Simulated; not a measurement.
# The complex V_Zn-H1 in ZnSe (F-43m) at charge −1

Wanted: the geometry of V_Zn-H1 at charge −1 in ZnSe (F-43m), and the states that it brings. We take a cell of 64 host atoms with 1 Zn taken out and 1 H put in.

Method: plane-wave PAW DFT, LDA; relaxation and single points of a defect supercell at fixed charge in a uniform background.

### 1. Set-up

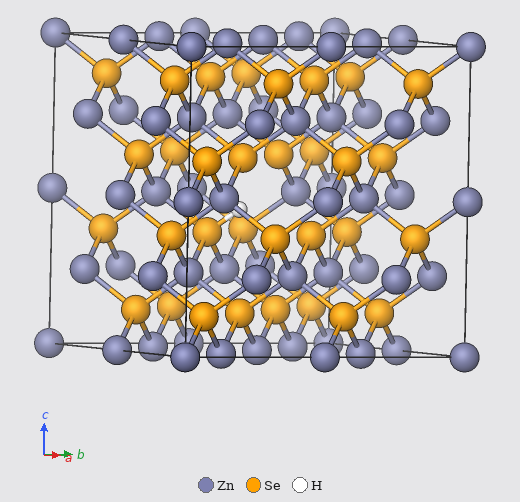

The cell as given, slightly off an axis (zinc blue, selenium orange, hydrogen white). Bonds to atoms that aren't drawn are left out. Some periodic images of atoms are drawn too.

The cell holds 64 atoms: 31 Zn, 32 Se and 1 H. Its edges and angles: a = 11.133 Å, b = 11.133 Å, c = 11.133 Å, α = 90.0°, β = 90.0°, γ = 90.0°. It derives from ZnSe (space group F-43m). Nearest the centre at fractional (0.500, 0.500, 0.500): H64 at 0.95 Å, Se8 at 2.41 Å, Se46 at 2.41 Å, Se31 at 2.41 Å, Se53 at 2.41 Å, Zn27 at 3.94 Å, Zn19 at 3.94 Å, Zn12 at 3.94 Å. The cell carries charge −1.

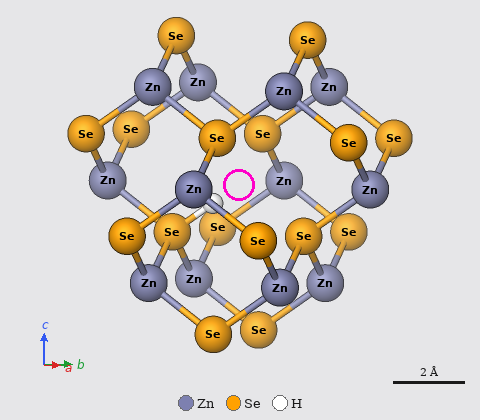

The atoms within 5 Å of the centre. A ring marks the centre wherever it is empty.

As a file:

```xyz
64
Lattice="11.1328 0.0000 0.0000 0.0000 0.0000 -11.1328 0.0000 11.1328 0.0000" Properties=species:S:1:pos:R:3 pbc="T T T"
Zn    0.0000    0.0000    0.0000
Zn    0.0000    2.7832   -2.7832
Zn    2.7832    2.7832    0.0000
Zn    2.7832    0.0000   -2.7832
Se    1.3916    4.1748   -1.3916
Se    1.3916    1.3916   -4.1748
Se    4.1748    1.3916   -1.3916
Se    4.1748    4.1748   -4.1748
Zn    0.0000    5.5664    0.0000
Zn    0.0000    8.3496   -2.7832
Zn    2.7832    8.3496    0.0000
Zn    2.7832    5.5664   -2.7832
Se    1.3916    9.7412   -1.3916
Se    1.3916    6.9580   -4.1748
Se    4.1748    6.9580   -1.3916
Se    4.1748    9.7412   -4.1748
Zn    0.0000    0.0000   -5.5664
Zn    0.0000    2.7832   -8.3496
Zn    2.7832    2.7832   -5.5664
Zn    2.7832    0.0000   -8.3496
Se    1.3916    4.1748   -6.9580
Se    1.3916    1.3916   -9.7412
Se    4.1748    1.3916   -6.9580
Se    4.1748    4.1748   -9.7412
Zn    0.0000    5.5664   -5.5664
Zn    0.0000    8.3496   -8.3496
Zn    2.7832    8.3496   -5.5664
Zn    2.7832    5.5664   -8.3496
Se    1.3916    9.7412   -6.9580
Se    1.3916    6.9580   -9.7412
Se    4.1748    6.9580   -6.9580
Se    4.1748    9.7412   -9.7412
Zn    5.5664    0.0000    0.0000
Zn    5.5664    2.7832   -2.7832
Zn    8.3496    2.7832    0.0000
Zn    8.3496    0.0000   -2.7832
Se    6.9580    4.1748   -1.3916
Se    6.9580    1.3916   -4.1748
Se    9.7412    1.3916   -1.3916
Se    9.7412    4.1748   -4.1748
Zn    5.5664    5.5664    0.0000
Zn    5.5664    8.3496   -2.7832
Zn    8.3496    8.3496    0.0000
Zn    8.3496    5.5664   -2.7832
Se    6.9580    9.7412   -1.3916
Se    6.9580    6.9580   -4.1748
Se    9.7412    6.9580   -1.3916
Se    9.7412    9.7412   -4.1748
Zn    5.5664    0.0000   -5.5664
Zn    5.5664    2.7832   -8.3496
Zn    8.3496    2.7832   -5.5664
Zn    8.3496    0.0000   -8.3496
Se    6.9580    4.1748   -6.9580
Se    6.9580    1.3916   -9.7412
Se    9.7412    1.3916   -6.9580
Se    9.7412    4.1748   -9.7412
Zn    5.5664    8.3496   -8.3496
Zn    8.3496    8.3496   -5.5664
Zn    8.3496    5.5664   -8.3496
Se    6.9580    9.7412   -6.9580
Se    6.9580    6.9580   -9.7412
Se    9.7412    6.9580   -6.9580
Se    9.7412    9.7412   -9.7412
H     5.0191    5.0191   -5.0191
```

Known beforehand: the electronic dielectric constant, 7.35, and the static one, 9.84, computed on the host (DFPT, PBEsol, on the LDA cell), and a cell off the functional's own equilibrium shifts the ionic part.

The cell's shortest repeat is 11.1 Å.

### 2. Geometry, LDA

Each atom starts 0.05 Å or so off its site in a random direction: a symmetric start keeps its symmetry, and would miss off-centre moves and Jahn–Teller distortions. Forces are taken at the zone centre alone. The cell holds 1 electron more than the neutral one, with a uniform background that keeps it neutral on the whole.

File qm1.relax_smeared/input.yaml:

```yaml
crystal:
  lattice:
    - [5.56637731, 0.0, 0.0]
    - [0.0, 0.0, -5.56637731]
    - [0.0, 5.56637731, 0.0]
  atoms:
    - { symbol: Zn, position: [0.0, 0.0, 0.0] }
    - { symbol: Zn, position: [0.0, 0.5, 0.5] }
    - { symbol: Zn, position: [0.5, 0.0, 0.5] }
    - { symbol: Zn, position: [0.5, 0.5, 0.0] }
    - { symbol: Se, position: [0.25, 0.25, 0.75] }
    - { symbol: Se, position: [0.25, 0.75, 0.25] }
    - { symbol: Se, position: [0.75, 0.25, 0.25] }
    - { symbol: Se, position: [0.75, 0.75, 0.75] }
  supercell: [2, 2, 2]
  defects:
    - { vacancy: 56 }
    - { interstitial: { symbol: H, position: [0.450841, 0.450841, 0.450841] } }
total_charge: -1
basis:
  ecutwfc: 420
  xc_grid: 2
hamiltonian:
  xc: lda
kpoints:
  mp_grid: { grid: [1, 1, 1] }
scf:
  occupations: { method: fermi_dirac, width: 0.01 }
  max_iter: 100
output:
  forces: true
  charged_corrections:
    epsilon: 7.35
    static_epsilon: 9.84
    defect_position: [0.5, 0.5, 0.5]
relax:
  f_tol: 0.01
  max_steps: 80
  random_displacement: { amplitude: 0.05, seed: 9884 }
checkpoint:
  write: "../qm1.relax_smeared.run"
  compress: false
  write_wavefunctions: true
  write_every: 100000
```

On the command line:

```
$ dft run input.yaml --threads 4 --pin off --max-ram 14131MiB --backend cpu --events-out ev --progress --plain --runs-dir out
```

Numbers of over 12 decimals in the logs are rounded to 6 here.

Log:

```text
[... repeated set-up lines and file paths are left out, and long positions are rounded to six places ...]
Engine: dft, aarch64-unknown-linux-gnu
Pseudopotentials: kind: paw
Pseudopotential: Zn, paw, valence charge 12, recommended cutoff 420 eV (normal), Zn.paw
Pseudopotential: Se, paw, valence charge 16, recommended cutoff 420 eV (normal), Se.paw
Pseudopotential: H, paw, valence charge 1, recommended cutoff 420 eV (normal), H.paw
Functional definition: SPW92
  exchange = slater_x
  correlation = pw_c
Crystal: 64 atoms, lattice volume = 1379.774 Å³
Basis set: ecut = 420 eV, 27081 PW (Γ), exchange–correlation on 150×150×150 points (8 copies of the dense FFT grid, shifted against one another)
Bands: 532, of which v1, the nominal top of the filled ones, is band 443 counted from 1 (442 counted from 0)
Symmetry: 1 space group operations
k-points: 1
Non-local potential: Zn, projectors of the file, l = 0: 2, l = 1: 2, l = 2: 3, l = 3: 1
Non-local potential: Se, projectors of the file, l = 0: 2, l = 1: 2, l = 2: 3, l = 3: 1
Non-local potential: H, projectors of the file, l = 0: 2, l = 1: 1
PAW form: soft (Blöchl's): semilocal exchange-correlation on the pseudo side does not see the compensation charge
PAW frozen core: Zn, regenerated for the run's functional, and the local potential with it (the file was generated under x = pbe(κ = 0.804, μ = 0.219515), c = pbe(β = 0.066725))
PAW frozen core: Se, regenerated for the run's functional, and the local potential with it (the file was generated under x = pbe(κ = 0.804, μ = 0.219515), c = pbe(β = 0.066725))
PAW one-centre angular grid: Zn, 590 points (default); XC on 64 Gauss nodes
PAW one-centre angular grid: Se, 590 points (default); XC on 64 Gauss nodes
PAW one-centre angular grid: H, 110 points (default); XC on 64 Gauss nodes
Initial density: superposition of atomic densities (neutral atoms scaled as one to the charged cell's electrons: chi_scale 0, normalization atom), corrected by the library's trained network
Initial wavefunctions: pseudopotential atomic-orbital guess
Functional: x = slater, c = lda
SCF iter   1: F=—  HF=-272943.451910 eV  |F-HF|=—  |Δ(HF+E_count)|=         —  Δρ=8.78e-3  dr2=5.09e-1  ethr=1.77e-3  ⟨swp⟩=6.0  Hψ=2094  notcnv=0  defer=34
preconditioner: auto → Resta (q_TF=auto, 2.534 Å⁻¹)  ε∞=5.6  [insulator: Δε(μ)=0.992 eV  Ē_g=11.099 eV  σ=0.010 eV  W_gap=1.00  n_scr=388 (ndim 8)  ℏωp=23.8 eV  f_vac=0.103  D(μ)=0.00/eV (n_scr^D=0)  ε∞_Penn≈5.6]
SCF iter   2: F=—  HF=-272943.285887 eV  |F-HF|=—  |Δ(HF+E_count)|=   1.66e-1  Δρ=2.45e-3  dr2=5.01e-2  ethr=5.74e-5  ⟨swp⟩=2.0  Hψ=871  notcnv=0  defer=81
SCF iter   3: F=—  HF=-272943.253488 eV  |F-HF|=—  |Δ(HF+E_count)|=   3.24e-2  Δρ=2.02e-3  dr2=2.88e-2  ethr=5.65e-6  ⟨swp⟩=2.0  Hψ=710  notcnv=0  defer=81
SCF iter   4: F=—  HF=-272943.245963 eV  |F-HF|=—  |Δ(HF+E_count)|=   7.53e-3  Δρ=6.78e-4  dr2=4.67e-3  ethr=3.25e-6  ⟨swp⟩=2.0  Hψ=710  notcnv=0  defer=81
SCF iter   5: F=—  HF=-272943.245239 eV  |F-HF|=—  |Δ(HF+E_count)|=   7.24e-4  Δρ=1.79e-4  dr2=4.42e-4  ethr=5.28e-7  ⟨swp⟩=2.0  Hψ=742  notcnv=0  defer=81
SCF iter   6: F=—  HF=-272943.244316 eV  |F-HF|=—  |Δ(HF+E_count)|=   9.22e-4  Δρ=5.87e-5  dr2=4.87e-5  ethr=4.99e-8  ⟨swp⟩=2.0  Hψ=889  notcnv=0  defer=81
SCF iter   7: F=—  HF=-272943.244315 eV  |F-HF|=—  |Δ(HF+E_count)|=   1.68e-6  Δρ=3.79e-5  dr2=1.66e-5  ethr=5.49e-9  ⟨swp⟩=2.0  Hψ=887  notcnv=0  defer=81
SCF iter   8: F=-272943.244313 eV  HF=-272943.244314 eV  |F-HF|=1.42e-6  |Δ(HF+E_count)|=   5.40e-7  Δρ=1.09e-5  dr2=2.39e-6  ethr=2.82e-10  ⟨swp⟩=4.0  Hψ=2471  notcnv=0
SCF 1 converged in 8 iterations: F = -272943.244313 eV  dr2 = 2.39e-6
  greatest PAW one-centre occupation: 1.000 electrons in one spin orbital (limit 2), on the Se atom at site 7 (counted from 0), in its partial waves of l = 2
relax step   1: F+E_penalty+E_count = -272943.24431271 eV  Δ(F+E_penalty+E_count) = +0.000e0 eV  max|allowed force component| = 7.637e-1 eV/Å  Δτ_max = 0.0000 Å  (8 SCF iters, dr2 threshold 2.50e-6 eV, accepted)
[... the SCF cycles and remarks between the steps are left out from here to the last step ...]
relax step   2: F+E_penalty+E_count = -272944.12468691 eV  Δ(F+E_penalty+E_count) = -8.804e-1 eV  max|allowed force component| = 3.407e-1 eV/Å  Δτ_max = 0.1949 Å  (7 SCF iters, dr2 threshold 3.65e-5 eV, accepted)
relax step   3: F+E_penalty+E_count = -272944.29420537 eV  Δ(F+E_penalty+E_count) = -1.695e-1 eV  max|allowed force component| = 9.479e-2 eV/Å  Δτ_max = 0.0711 Å  (7 SCF iters, dr2 threshold 7.26e-6 eV, accepted)
relax step   4: F+E_penalty+E_count = -272944.30048870 eV  Δ(F+E_penalty+E_count) = -6.283e-3 eV  max|allowed force component| = 5.896e-2 eV/Å  Δτ_max = 0.0354 Å  (6 SCF iters, dr2 threshold 6.95e-7 eV, accepted)
relax step   5: F+E_penalty+E_count = -272944.30173890 eV  Δ(F+E_penalty+E_count) = -1.250e-3 eV  max|allowed force component| = 1.415e-2 eV/Å  Δτ_max = 0.0269 Å  (6 SCF iters, dr2 threshold 2.69e-7 eV, accepted)
SCF iter   1: F=—  HF=-272944.302738 eV  |F-HF|=—  |Δ(HF+E_count)|=         —  Δρ=7.31e-5  dr2=4.27e-5  ethr=4.85e-8  ⟨swp⟩=5.0  Hψ=1320  notcnv=0  defer=81
SCF iter   2: F=—  HF=-272944.301777 eV  |F-HF|=—  |Δ(HF+E_count)|=   9.61e-4  Δρ=3.70e-5  dr2=1.03e-5  ethr=4.82e-9  ⟨swp⟩=2.0  Hψ=1033  notcnv=0  defer=81
SCF iter   3: F=—  HF=-272944.301774 eV  |F-HF|=—  |Δ(HF+E_count)|=   3.07e-6  Δρ=4.73e-6  dr2=2.61e-7  ethr=1.16e-9  ⟨swp⟩=2.0  Hψ=894  notcnv=0  defer=81
SCF iter   4: F=—  HF=-272944.301774 eV  |F-HF|=—  |Δ(HF+E_count)|=   6.23e-8  Δρ=3.62e-6  dr2=1.23e-7  ethr=1.13e-11  ⟨swp⟩=6.0  Hψ=2352  notcnv=0
SCF iter   5: F=-272944.301774 eV  HF=-272944.301774 eV  |F-HF|=1.77e-8  |Δ(HF+E_count)|=   5.61e-8  Δρ=1.07e-6  dr2=1.51e-8  ethr=1.13e-11  ⟨swp⟩=5.0  Hψ=1981  notcnv=0
SCF 6 converged in 5 iterations: F = -272944.301774 eV  dr2 = 1.51e-8
relax step   6: F+E_penalty+E_count = -272944.30177414 eV  Δ(F+E_penalty+E_count) = -3.524e-5 eV  max|allowed force component| = 3.493e-3 eV/Å  Δτ_max = 0.0035 Å  (5 SCF iters, accepted)
NSCF: frozen V_eff on 1 k-points
the band table was solved once a step of the walk had ended and its energy, with any forces and stress, was formed, with the checks that follow a solve (1664 applications of the Hamiltonian). They found nothing against the state; [...]
SCF converged after 5 iterations
Free energy (F): -272944.301774 eV
Harris-Foulkes:  -272944.301774 eV  (|F-HF|=1.77e-8)
Internal energy: -272944.301774 eV  (E = F + TS)
E sigma→0 (E₀):  -272944.301774 eV
Fermi energy:    7.785136 eV
--- Per-component energies (eV) ---
  E_band       = -12166.959243
  E_kinetic    = 7966.956552
  E_local      = -137385.839473  (includes V_loc(G=0)·N_el)
  E_nonlocal   = 263.516834
  E_hartree    = 63671.324922
  E_xc         = -7553.971695
  E_vxc        = -4860.466101  (∫ρ·V_xc dr)
  E_paw        = -112901.603214  (= ΣΔE_a)
  E_vpaw       = -5493.749678  (= ΣTr[D̂ρ^β])
  E_aug_tail   = -0.031313  (compensation charges beyond the density's cutoff)
  E_ewald      = -87123.881362
  E_core_change = 119.226974  (= ΣΔE_core)
  E_smearing   = -0.000000  (= −TS)
  E_closure    = -0.000000  (closes the sum)
  E_deformation_potential = -13.017421  (in the stress; not in F)
  Σ components = -272944.301774   (vs F -272944.301774, Δ=0.00e0)
--- Forces (eV/Å), atoms counted from 1 ---
  atom   1  Zn     0.00008470     0.00010178    -0.00009739
  atom   2  Zn     0.00008400    -0.00014015     0.00012063
  [... 5 atoms left out ...]
  atom   8  Se     0.00349333     0.00328992    -0.00333209
  [... 3 atoms left out ...]
  atom  12  Zn    -0.00050001    -0.00005391     0.00045684
  [... 6 atoms left out ...]
  atom  19  Zn    -0.00058464    -0.00046745     0.00014315
  [... 7 atoms left out ...]
  atom  27  Zn     0.00004192     0.00000208     0.00010729
  [... 3 atoms left out ...]
  atom  31  Se     0.00052373     0.00016909    -0.00018171
  [... 10 atoms left out ...]
  atom  42  Zn    -0.00010610    -0.00003118    -0.00006227
  [... 1 atom left out ...]
  atom  44  Zn    -0.00003411    -0.00012082     0.00002269
  [... 1 atom left out ...]
  atom  46  Se     0.00000081     0.00034543    -0.00054572
  [... 6 atoms left out ...]
  atom  53  Se     0.00017477     0.00067240    -0.00013023
  [... 10 atoms left out ...]
  atom  64  H     -0.00299814    -0.00273485     0.00304852
  max |Σ_I F_I| component: 1.11e-5 eV/Å
--- Charged-cell corrections in eV (Makov–Payne, q = -1.000 e, ε = 9.840) ---
  F (periodic)     = -272944.301774  (uncorrected; the corrections below are reported, never added to it)
  E_corr1          = +0.186479  (monopole, q²α_M/2εL)
  F Makov-Payne    = -272944.115296  (F + E_corr1; no measured alignment; for a localised charge, not one spread in a band: unchecked)
  no potential alignment in this run, which stands beside a crystal: run the host's input off dft write-host-input, and read the two finished runs by dft place-levels (neither reads a slab, a wire or a sheet, whose cell leaves a vacuum)
--- Band table (eV) ---
  k-point 0: bands = ["-40.8156", "-40.7697", "-40.7697", "-40.6866", [... 524 left out ...] "14.1075", "14.1745", "14.1745", "14.3219"]
--- Relaxed structure (6 steps of the walk, 6 accepted, 0 SCFs on fresh bases) ---
  F+E_penalty+E_count = -272944.30177414 eV   max|allowed force component| = 3.493e-3 eV/Å
  atoms:
    - { symbol: Zn, position: [0.000102, 0.000247, 0.000476] }
    - { symbol: Zn, position: [-0.000787, 0.252010, 0.252233] }
    [... 5 atoms left out ...]
    - { symbol: Se, position: [0.366147, 0.366300, 0.366521] }
    [... 3 atoms left out ...]
    - { symbol: Zn, position: [0.246178, 0.246326, 0.508325] }
    [... 6 atoms left out ...]
    - { symbol: Zn, position: [0.246171, 0.508086, 0.246540] }
    [... 7 atoms left out ...]
    - { symbol: Zn, position: [0.255938, 0.508100, 0.747400] }
    [... 3 atoms left out ...]
    - { symbol: Se, position: [0.382808, 0.615482, 0.615712] }
    [... 10 atoms left out ...]
    - { symbol: Zn, position: [0.507955, 0.256088, 0.747395] }
    [... 1 atom left out ...]
    - { symbol: Zn, position: [0.747030, 0.256083, 0.508320] }
    [... 1 atom left out ...]
    - { symbol: Se, position: [0.615345, 0.382952, 0.615706] }
    [... 6 atoms left out ...]
    - { symbol: Se, position: [0.615338, 0.615486, 0.383181] }
    [... 10 atoms left out ...]
    - { symbol: H, position: [0.443956, 0.444121, 0.444283] }
```

Wall time 99 s (4 threads of Arm Neoverse V2, shared host); peak memory 2.3 GiB.

Relaxation path:

| step | energy less that of the first step (eV) | largest force component (eV/Å) |
| --- | --- | --- |
| 1 | 0.0000 | 0.7637 |
| 2 | -0.8804 | 0.3407 |
| 3 | -1.0499 | 0.0948 |
| 4 | -1.0562 | 0.0590 |
| 5 | -1.0574 | 0.0141 |
| 6 | -1.0575 | 0.0035 |

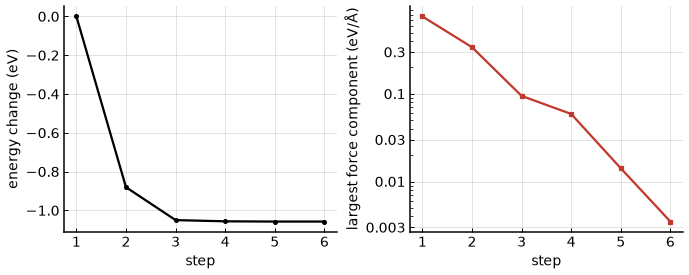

Energy and largest force along the relaxation.

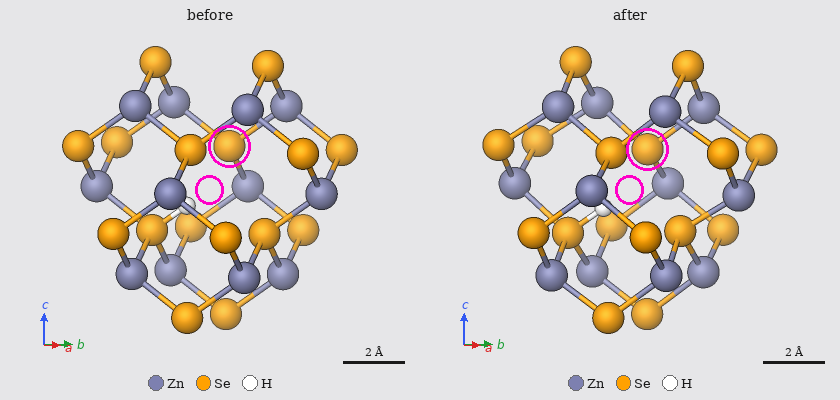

Before and after: the atoms that start within 5 Å of the centre. Se31, which moves most, is ringed if it is among them. A ring with no atom in it marks the empty centre.

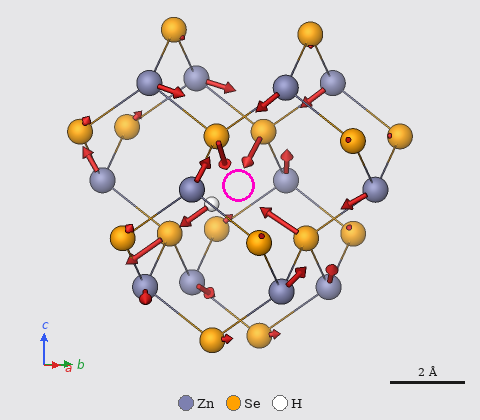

Displacements in the relaxation from the typed sites near the centre, exaggerated, the mean shift taken out; the longest in the cell stands for 0.17 Å. A ring marks the centre wherever it is empty.

The atoms that moved most (Å, from the sites as typed, ahead of the random displacement, the mean shift of all atoms taken out):

```csv
atom,dx,dy,dz,length
Se31,0.089,-0.106,0.106,0.174
Se53,-0.106,0.089,0.106,0.174
Se46,-0.106,-0.106,-0.089,0.174
Se8,-0.097,-0.097,0.097,0.168
H64,-0.075,-0.075,0.075,0.130
Zn42,0.090,-0.031,-0.068,0.117
Zn50,0.090,0.068,0.031,0.117
Zn51,-0.031,0.068,-0.090,0.117
```

The largest force component ends at 0.0035 eV/Å, within the tolerance of 0.01 eV/Å. The energy fell by 1.06 eV, counted from the randomly displaced start.

The atoms nearest to the centre after the run:

| atom | distance (Å) |
| --- | --- |
| H64 | 1.078 |
| Se53 | 2.235 |
| Se46 | 2.237 |
| Se31 | 2.239 |
| Se8 | 2.578 |
| Zn59 | 3.835 |
| Zn58 | 3.837 |
| Zn57 | 3.838 |
| Zn51 | 3.864 |
| Zn50 | 3.865 |
| Zn44 | 3.866 |
| Zn28 | 3.868 |
| Zn42 | 3.869 |
| Zn27 | 3.870 |

Neighbours of the added atoms: H64: Se8 1.50, Se53 2.78, Se31 2.78 Å.

(Part 1 of 2 ends here.)

[Logs are printed without paths, hosts, clocks, repeated set-up lines and the standing remarks that a program may print on its own settings, such as how far it seeks lower states.]

[Hosts, paths, dates, database ids (printed as entryN), source tags and the programs' standing remarks are cut or masked in the printed files.]

[A defect's name tells the site on which it was built; relaxed atoms can leave that site.]

[For some hosts the program warned that the k-mesh of the response run may be too coarse for force constants and the static dielectric constant; such warnings are not shown here.]
